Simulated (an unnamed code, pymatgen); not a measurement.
# Lattice constants of ZnF₂: measured and computed

ZnF₂ in the tetragonal space group P4₂/mnm, with a = 4.704 Å and c = 3.134 Å, as measured (doi:10.1107/S0108768100017353). The cell and the atoms were relaxed at zero pressure with eight functionals in the unnamed code.

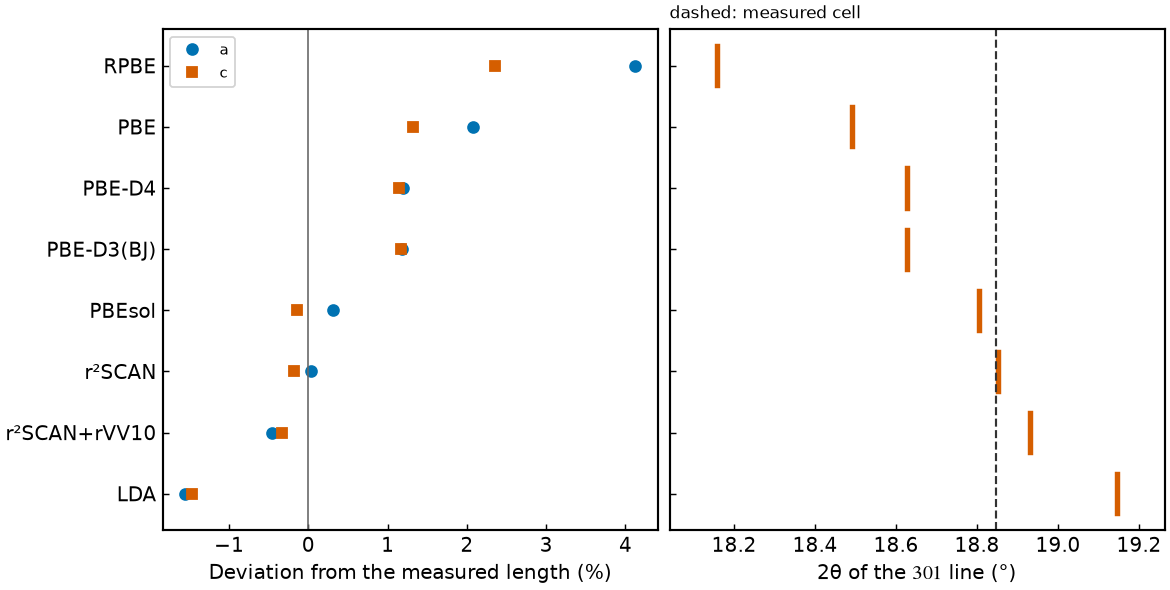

r²SCAN comes closest to the measured volume (−0.1 %); LDA gives the smallest cell (−4.5 %) and RPBE the largest (+11.0 %). LDA, PBEsol and PBE follow in their usual order: LDA binds most strongly, PBE least. The dispersion correction in PBE-D3(BJ) makes the cell's volume 1.9 % smaller than with PBE alone. In a powder pattern that matters: with X-rays of 0.4592 Å the (301) line stands at 18.85° for the measured cell and between 18.16° and 19.14° for the computed ones. The computed cells leave out thermal expansion and zero-point motion, which usually make a real cell slightly larger; it was measured at 293 K.

| functional | a (Å) | c (Å) | volume (%) |
| --- | --- | --- | --- |
| measured | 4.704 | 3.134 |  |
| LDA | 4.631 | 3.088 | −4.5 |
| r²SCAN+rVV10 | 4.682 | 3.123 | −1.2 |
| r²SCAN | 4.705 | 3.128 | −0.1 |
| PBEsol | 4.719 | 3.129 | +0.5 |
| PBE-D3(BJ) | 4.759 | 3.170 | +3.6 |
| PBE-D4 | 4.760 | 3.170 | +3.6 |
| PBE | 4.801 | 3.175 | +5.6 |
| RPBE | 4.898 | 3.208 | +11.0 |

Wall times of the underlying runs (ZnF2), all on 4 threads of Arm Neoverse V2, shared host:

| program | run | level | atoms | k-mesh | cutoff | wall time |
| --- | --- | --- | --- | --- | --- | --- |
| pymatgen | X-ray powder pattern | – | – | – | – | 1.6 s |
| unnamed code | cell relaxation | PBE | 6 | 6×6×9 | 420 eV | 17 s |
| unnamed code | cell relaxation | LDA | 6 | 6×6×9 | 420 eV | 9.8 s |
| unnamed code | cell relaxation | PBEsol | 6 | 6×6×9 | 420 eV | 11 s |
| unnamed code | cell relaxation | PBE-D3(BJ) | 6 | 6×6×9 | 420 eV | 10 s |
| unnamed code | cell relaxation | PBE-D4 | 6 | 6×6×9 | 420 eV | 11 s |
| unnamed code | cell relaxation | RPBE | 6 | 6×6×9 | 420 eV | 16 s |
| unnamed code | cell relaxation | r2SCAN | 6 | 6×6×9 | 500 eV | 12 s |
| unnamed code | cell relaxation | r2SCAN+rVV10 | 6 | 6×6×9 | 500 eV | 29 s |
